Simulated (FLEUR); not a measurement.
## Na: 5 runs along one coordinate

System: Na (Im-3m, 1 atom in the cell).
Method: Kohn-Sham DFT of a periodic cell, AM05, all-electron, no spin polarisation (FLEUR MaX-R8.1 (later development tree)).

The 5 runs differ only in the geometry, by an even scaling of the cell at fixed fractional positions. The structure derives from an entry of the Crystallography Open Database.

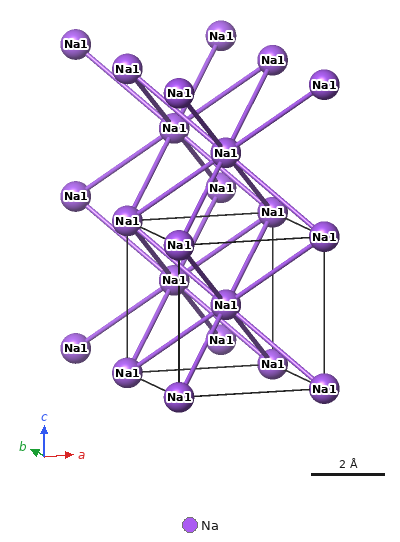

Figure 1. The structure of run 3 (ball-and-stick view of the cell 2 times as large as that of the calculation, set on its symmetry axes, repeated 1 × 2 × 2, seen slightly off an axis; atoms are numbered from 1 in the order of the input).

### Input of run 3
```
<?xml version="1.0" encoding="UTF-8" standalone="no"?>
<fleurInput fleurInputVersion="0.39">
   <comment>
      Na                                                                                                  
   </comment>
   <calculationSetup>
      <cutoffs Kmax="4.1" Gmax="12.7" GmaxXC="12.7" numbands="0"/>
      <scfLoop itmax="60" minDistance="0.00001" maxIterBroyd="15" imix="Anderson" alpha="0.05" precondParam="0.0" spinf="2.0" sdNocoIR="T"/>
      <coreElectrons ctail="T" frcor="F" kcrel="0" coretail_lmax="0"/>
      <xcFunctional name="LibXC" relativisticCorrections="F">
         <LibXCName exchange="gga_x_am05" correlation="gga_c_am05"/>
      </xcFunctional>
      <magnetism jspins="1"/>
      <soc l_soc="F" theta="0.0" phi="0.0" spav="F"/>
      <expertModes spex="0" secvar="F"/>
      <geometryOptimization l_f="F" forcealpha="1.0" forcemix="BFGS" epsdisp="0.00001" epsforce="0.00001"/>
      <ldaU l_linMix="F" mixParam="0.05" spinf="1.0"/>
   </calculationSetup>
   <cell>
      <bzIntegration valenceElectrons="9.0" mode="hist" fermiSmearingEnergy="0.00183747">
         <kPointListSelection listName="default-1"/>
         <!-- k-points included here -->
         <xi:include xmlns:xi="http://www.w3.org/2001/XInclude" href="kpts.xml"> </xi:include>
      </bzIntegration>
      <!-- symmetry operations included here -->
      <xi:include xmlns:xi="http://www.w3.org/2001/XInclude" href="sym.xml"> </xi:include>
      <bulkLattice scale="1.0">
         <bravaisMatrix>
            <row-1>   -4.0459036327686002     4.0459036327686002     4.0459036327686002</row-1>
            <row-2>    4.0459036327686002    -4.0459036327686002     4.0459036327686002</row-2>
            <row-3>    4.0459036327686002     4.0459036327686002    -4.0459036327686002</row-3>
         </bravaisMatrix>
      </bulkLattice>
   </cell>
   <atomSpecies>
      <species name="Sodium (Na)" element="Na" atomicNumber="11">
         <mtSphere radius="2.66" gridPoints="879" logIncrement="0.013"/>
         <atomicCutoffs lmax="11" lnonsphr="8"/>
         <electronConfig flipSpins="F">
            <coreConfig>(1s1/2)</coreConfig>
            <valenceConfig>(2s1/2) (2p1/2) (2p3/2) (3s1/2)</valenceConfig>
            <stateOccupation state="(3s1/2)" spinUp="0.500000" spinDown="0.500000"/>
         </electronConfig>
         <energyParameters s="3" p="2" d="3" f="4"/>
         <lo type="SCLO" l="0" n="2" eDeriv="0"/>
         <lo type="HELO" l="1" n="3" eDeriv="0"/>
         <lo type="HELO" l="1" n="3" eDeriv="1"/>
         <lo type="SCLO" l="2" n="3" eDeriv="2"/>
         <lo type="SCLO" l="3" n="4" eDeriv="2"/>
      </species>
   </atomSpecies>
   <atomGroups>
      <atomGroup species="Sodium (Na)">
         <relPos label="                   1">.0000000000 .0000000000 .0000000000</relPos>
         <force calculate="T" relaxXYZ="TTT"/>
      </atomGroup>
   </atomGroups>
   <output dos="F" band="F" slice="F">
      <checks vchk="F" cdinf="F"/>
      <bandDOS minEnergy="-.5*Htr" maxEnergy="0.5*Htr" sigma="0.015" storeEVData="T"/>
      <vacuumDOS vacdos="F" integ="F" star="F" nstars="0" locx1="0.0" locy1="0.0" locx2="0.0" locy2="0.0" nstm="0" tworkf="0.0"/>
      <unfoldingBand unfoldBand="F" supercellX="1" supercellY="1" supercellZ="1"/>
      <plotting iplot="0" polar="F">
         <plot TwoD="T" vec1="  1.0  0.0  0.0" vec2="  0.0  1.0  0.0" vec3="  0.0  0.0  1.0" zero="  0.0  0.0  0.0" file="plot"/>
      </plotting>
      <chargeDensitySlicing numkpt="0" minEigenval="0.0" maxEigenval="0.0" nnne="0" pallst="F"/>
      <specialOutput eonly="F"/>
      <moessbauerParams electricFieldGradient="T" isomerShift="T" coreHyperfine="T" valenceHyperfine="T"/>
      <magneticCircularDichroism mcd="F" energyLo="-10.0" energyUp="0.0"/>
   </output>
  <!-- We include the file relax.xml here to enable relaxations (see documentation) -->
  <xi:include xmlns:xi="http://www.w3.org/2001/XInclude" href="relax.xml"> <xi:fallback/> </xi:include>
</fleurInput>
```

Lattice vectors (Å) and fractional positions of run 3:
```
  -2.141000    2.141000    2.141000
   2.141000   -2.141000    2.141000
   2.141000    2.141000   -2.141000
Na  0.000000  0.000000  0.000000
```

Run 4 has the same physical settings and fractional positions; its lattice vectors (Å) are:
```
  -2.169174    2.169174    2.169174
   2.169174   -2.169174    2.169174
   2.169174    2.169174   -2.169174
```

### Results, with one run withheld

```tsv
run	volume per atom (Å³)	free energy per atom, from the lowest run given (meV)
1	36.901	0.16
2	37.686	0.00
3	39.256	1.87
4	40.827	?
5	41.612	9.02
```

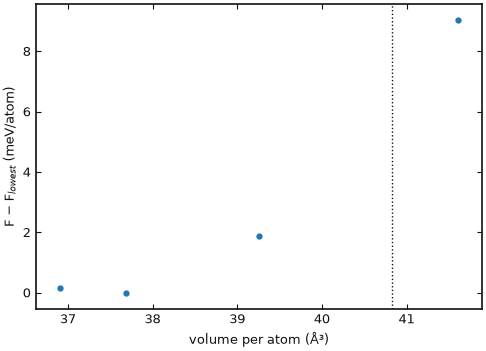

Figure 2. Free energy per atom of the runs given; the dotted line marks run 4.

What should run 4 give?

A quadratic polynomial in V^(−2/3) (the Birch–Murnaghan form), fitted to the 4 runs given, misses them by at most 0.01 meV per atom. With x = V^(−2/3) − 0.08726 Å⁻², it reads F = 1.0474 − 1026.3 x + 2.4481e+05 x² (meV per atom). At run 4 it gives 6.13 meV per atom, and the run itself gives 6.12. The fit has its minimum at 37.438 Å³ per atom, where V d²F/dV² gives 7.44 GPa: the bulk modulus at this level, since symmetry fixes the shape and the positions.

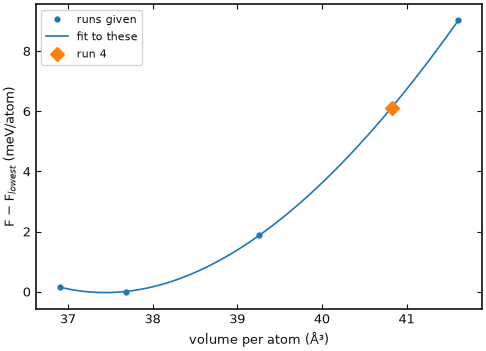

Figure 3. The fit and the withheld run.

### Output (run 4)
```
Welcome to FLEUR        (www.flapw.de)
      MaX-Release 8.1          (www.max-centre.eu)
 func_ids         135         120         135         120
The functional 'Armiento & Mattsson 05' is an exchange functional, it belongs to the 'GGA' family and is defined in the reference(s):
[1] R. Armiento and A. E. Mattsson.,  Phys. Rev. B 72, 085108 (2005)
[2] A. E. Mattsson, R. Armiento, J. Paier, G. Kresse, J. M. Wills, and T. R. Mattsson.,  J. Chem. Phys. 128, 084714 (2008)
The functional 'Armiento & Mattsson 05' is a correlation functional, it belongs to the 'GGA' family and is defined in the reference(s):
[1] R. Armiento and A. E. Mattsson.,  Phys. Rev. B 72, 085108 (2005)
[2] A. E. Mattsson, R. Armiento, J. Paier, G. Kresse, J. M. Wills, and T. R. Mattsson.,  J. Chem. Phys. 128, 084714 (2008)
 Using same functional for VXC and EXC

 ========== k-point set info ==========
 Selected k-point list: default-1
 k-point list type: mesh
 9 x 9 x 9
 Number of k points: 35

 ------------Calculation Setup---------------------------
 Number of MPI-tasks      :            1
 Number of PE/node        :            1
 Number of OMP-threads    :            1
 Most efficient MPI parallelization for:
           1           5           7          35
 Additional eigenvalue parallelization possible
 Number of basis functions:          368
 Approximate size of matrices (H+S) per k-point:         0.002 GB
 --------------------------------------------------------

 Iteration:     1   Distance:       1.65135641 me/bohr^3

 Iteration:     2   Distance:       1.55152446 me/bohr^3

 Iteration:     3   Distance:       0.50069216 me/bohr^3

 Iteration:     4   Distance:       0.15489726 me/bohr^3

 Iteration:     5   Distance:       0.02482073 me/bohr^3

 Iteration:     6   Distance:       0.02104156 me/bohr^3

 Iteration:     7   Distance:       0.00446773 me/bohr^3

 Iteration:     8   Distance:       0.00371278 me/bohr^3

 Iteration:     9   Distance:       0.00028646 me/bohr^3

 Iteration:    10   Distance:       0.00024112 me/bohr^3

 Iteration:    11   Distance:       0.00003416 me/bohr^3

 Iteration:    12   Distance:       0.00000945 me/bohr^3

 ********************************************************************
 Run finished successfully
 Stop message:
   all done
 ********************************************************************
```

Wall time of the runs: AM05 equation of state (4 runs), 14 to 17 s each; AM05 band structure, 16 s. They ran on one thread of Arm Neoverse V1. Launch command of the longest: `inpgen -f crystal.txt -profile fastHighL; fleur_MPI`. The times give a sense of scale, and aren't a controlled comparison. The hosts were shared with other jobs.
